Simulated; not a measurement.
# C₄H₅F: one molecule under many settings, part 2 of 2

Gaussian basis; the settings change from run to run.

## (9) SPW92/def2-SVPD

Set apart from the defaults: density fitting with def2-universal-jkfit.

in.yaml

```yaml
crystal:
  periodic: [false, false, false]
  atoms:
    - {symbol: C, position_ang: [-1.447511, -0.655131, -0.905222]}
    - {symbol: C, position_ang: [-0.641107, -0.356347, 0.109252]}
    - {symbol: C, position_ang: [0.630242, 0.322771, -0.033113]}
    - {symbol: C, position_ang: [1.465576, 0.640533, 0.948772]}
    - {symbol: F, position_ang: [0.950524, 0.640592, -1.297464]}
    - {symbol: H, position_ang: [-2.387916, -1.164806, -0.738480]}
    - {symbol: H, position_ang: [-1.188060, -0.398202, -1.924862]}
    - {symbol: H, position_ang: [-0.909447, -0.617725, 1.127548]}
    - {symbol: H, position_ang: [2.397872, 1.150018, 0.748055]}
    - {symbol: H, position_ang: [1.212825, 0.387197, 1.968413]}
basis:
  gaussian: {orbitals: def2-SVPD, fitting: {mean_field: def2-universal-jkfit}}
hamiltonian: {xc: {name: SPW92}}
output: {forces: true}
```

Started as:

```sh
> dft run in.yaml --threads 4 --pin off --events-out ev --progress --plain --max-ram 10444MiB
```

The program printed:

```text
Functional definition: SPW92
  name "SPW92"
  cite "Dirac, Proc. Camb. Phil. Soc. 26, 376 (1930) doi:10.1017/S0305004100016108"
  cite "Slater, Phys. Rev. 81, 385 (1951) doi:10.1103/PhysRev.81.385"
  cite "Perdew & Wang, Phys. Rev. B 45, 13244 (1992) doi:10.1103/PhysRevB.45.13244"
  exchange = slater_x
  correlation = pw_c
467 factors; integrals over basis functions are off by at most 2.3e-1 eV
mean field evaluation 1: about -6873.8730 eV, gradient 6.2e1 eV
mean field evaluation 2: about -6865.8186 eV, gradient 8.0e1 eV
mean field evaluation 4: about -6883.3550 eV, gradient 9.7e0 eV
mean field evaluation 8: about -6883.5938 eV, gradient 9.4e-2 eV
mean field evaluation 16: about -6883.5845 eV, gradient 4.3e-5 eV
mean field -6883.58446997 eV, -252.9670634101 hartree, gradient 4.3e-5 eV, S^2 0.000000; 0 other end points of the search recorded, 0 dependent functions left out
the calculation of the forces begins
reference -6883.58450792 eV, -252.9670648048 hartree; 19, 19 occupied and 124, 124 virtual orbitals, 467 factors
Total energy: -6883.58450792 eV, -252.9670648048 hartree
Atom 0 at    -1.447511    -0.655131    -0.905222 Å, force    -0.040165    -0.016718    -0.035172 eV/Å
Atom 1 at    -0.641107    -0.356347     0.109252 Å, force     0.661807     0.358764    -0.117106 eV/Å
Atom 2 at     0.630242     0.322771    -0.033113 Å, force    -0.527980    -0.210943    -0.535664 eV/Å
Atom 3 at     1.465576     0.640533     0.948772 Å, force     0.086346     0.038815     0.052236 eV/Å
Atom 4 at     0.950524     0.640592    -1.297464 Å, force    -0.070012    -0.042935     0.053270 eV/Å
Atom 5 at    -2.387916    -1.164806    -0.738480 Å, force    -0.551595    -0.300316     0.109239 eV/Å
Atom 6 at    -1.188060    -0.398202    -1.924862 Å, force     0.210217     0.183164    -0.617025 eV/Å
Atom 7 at    -0.909447    -0.617725     1.127548 Å, force    -0.147980    -0.151865     0.625904 eV/Å
Atom 8 at     2.397872     1.150018     0.748055 Å, force     0.551682     0.304824    -0.146371 eV/Å
Atom 9 at     1.212825     0.387197     1.968413 Å, force    -0.172320    -0.162790     0.610690 eV/Å
Dipole moment:    -0.114176    -0.088442     0.242722 e Å
```

It took 0.65 s on 4 threads of Arm Neoverse V1, shared host.

Largest force 0.781 eV/Å, dipole 1.36 D.

## (10) B2PLYP/def2-mTZVPP

This run has atoms shaken by 0.08 Å, high accuracy.

in.yaml

```yaml
crystal:
  periodic: [false, false, false]
  atoms:
    - {symbol: C, position_ang: [-1.480298, -0.388230, -0.916521]}
    - {symbol: C, position_ang: [-0.756247, -0.290733, 0.138065]}
    - {symbol: C, position_ang: [0.678166, 0.215153, -0.027266]}
    - {symbol: C, position_ang: [1.440007, 0.767440, 0.954632]}
    - {symbol: F, position_ang: [0.982851, 0.643693, -1.311086]}
    - {symbol: H, position_ang: [-2.510834, -1.055657, -0.714264]}
    - {symbol: H, position_ang: [-1.206722, -0.224886, -1.899174]}
    - {symbol: H, position_ang: [-1.037340, -0.603967, 1.098540]}
    - {symbol: H, position_ang: [2.590638, 1.146478, 0.751843]}
    - {symbol: H, position_ang: [1.130507, 0.534365, 1.889293]}
basis:
  gaussian: {orbitals: def2-mTZVPP}
hamiltonian: {xc: {name: B2PLYP}}
accuracy: high
output: {forces: true}
```

The command is unchanged.

The program printed:

```text
Functional definition: B2PLYP
  name "B2PLYP"
  cite "Grimme, J. Chem. Phys. 124, 034108 (2006) doi:10.1063/1.2148954"
  cite "Becke, Phys. Rev. A 38, 3098 (1988) doi:10.1103/PhysRevA.38.3098"
  cite "Lee, Yang & Parr, Phys. Rev. B 37, 785 (1988) doi:10.1103/PhysRevB.37.785"
  parameter a = 0.53
  parameter c = 0.27
  exchange = (1 - a)*b88_x + a*exact_x
  correlation = (1 - c)*lyp_c + c*(mp2_os + mp2_ss)
2745 factors; integrals over basis functions are off by at most 5.8e-9 eV
mean field evaluation 1: about -6928.5274 eV, gradient 4.4e1 eV
mean field evaluation 2: about -6928.6300 eV, gradient 4.3e1 eV
mean field evaluation 4: about -6932.8807 eV, gradient 3.1e0 eV
mean field evaluation 8: about -6932.9061 eV, gradient 2.7e-1 eV
mean field evaluation 16: about -6932.9063 eV, gradient 1.5e-4 eV
mean field -6932.90625295 eV, -254.7796055034 hartree, gradient 9.4e-8 eV, S^2 0.000000; 0 other end points of the search recorded, 0 dependent functions left out
5 core orbitals not correlated: weight in the atoms' cores, before any rotation towards them, 1.000 or more for the frozen orbitals, at most 0.000 for the correlated occupied ones
reference -6932.90627828 eV, -254.7796064342 hartree; 14, 14 occupied and 106, 106 virtual orbitals, 2745 factors
second order -25.79486956 eV of doubles, -0.00000000 eV of singles
the calculation of the forces begins
Total energy: -6939.87089306 eV, -255.0355513066 hartree
Atom 0 at    -1.480298    -0.388230    -0.916521 Å, force    -5.840349    -3.805487     0.442802 eV/Å
Atom 1 at    -0.756247    -0.290733     0.138065 Å, force     4.773360     1.191097     0.198752 eV/Å
Atom 2 at     0.678166     0.215153    -0.027266 Å, force    -0.737417     2.774232     0.714190 eV/Å
Atom 3 at     1.440007     0.767440     0.954632 Å, force     3.333775    -0.332266    -3.881190 eV/Å
Atom 4 at     0.982851     0.643693    -1.311086 Å, force    -0.225913    -1.153726     0.458033 eV/Å
Atom 5 at    -2.510834    -1.055657    -0.714264 Å, force     2.531870     2.312323    -0.986433 eV/Å
Atom 6 at    -1.206722    -0.224886    -1.899174 Å, force     0.547683     0.580631    -1.651491 eV/Å
Atom 7 at    -1.037340    -0.603967     1.098540 Å, force    -0.340579    -0.308598     1.120798 eV/Å
Atom 8 at     2.590638     1.146478     0.751843 Å, force    -3.541018    -0.805775     0.533652 eV/Å
Atom 9 at     1.130507     0.534365     1.889293 Å, force    -0.501412    -0.452430     3.050886 eV/Å
Dipole moment:    -0.114377    -0.160886     0.274007 e Å
```

It took 13 s on 4 threads of Arm Neoverse V1, shared host; peak memory 0.65 GiB.

Largest force 6.985 eV/Å, dipole 1.62 D.

## (11) All runs side by side

```tsv
level	charge	multiplicity	geometry	functions	energy (eV)	time
revPBE0/6-31G	0	1	relaxed	55	-6940.359	0.3 s
wPBEh/def2-TZVPD	0	1	relaxed	233	-6940.779	4.2 s
revPBE/def2-mTZVPP	0	1	scaled	125	-6945.260	1.1 s
r2SCAN0/def2-mTZVPP	-1	2	relaxed	125	-6942.293	3.9 s
r2SCAN/aug-pcseg-2	0	1	scaled	345	-6943.561	8 s
RPBE/def2-TZVPP	-1	2	shaken	225	-6946.928	3 s
LC-wPBE/6-31G	1	2	relaxed, point charge	55	-6932.414	1.2 s
SPW92/def2-SVPD	0	1	relaxed	143	-6883.585	0.65 s
B2PLYP/def2-mTZVPP	0	1	shaken	125	-6939.871	13 s
```

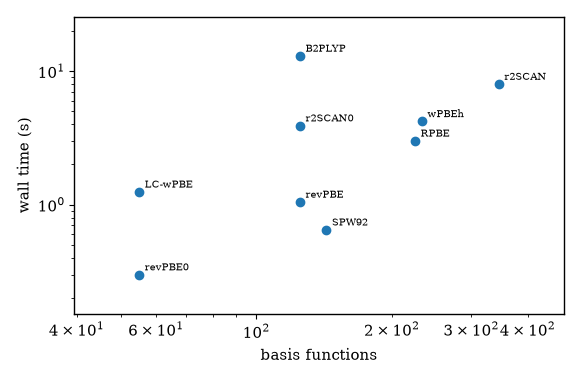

Wall time against the number of basis functions (shared host).

## (12) Summary of results

This closing draws on all 2 parts.

```
                                         quantity                     value
                                             runs                         9
                                         quickest      revPBE0/6-31G, 0.3 s
                                          slowest  B2PLYP/def2-mTZVPP, 13 s
spread of total energies, same state and geometry                   57.2 eV
```

In words: B2PLYP/def2-mTZVPP took 43 times as long as revPBE0/6-31G. The jobs differ in tasks and options as well as level. The totals spread over 57 eV; they can't be compared across methods or bases. At the PBE0-D4/def2-TZVP geometry and in the same state, runs without warnings or point charges leave forces up to 0.78 eV/Å (SPW92/def2-SVPD), against 7.0 eV/Å where the atoms were moved.
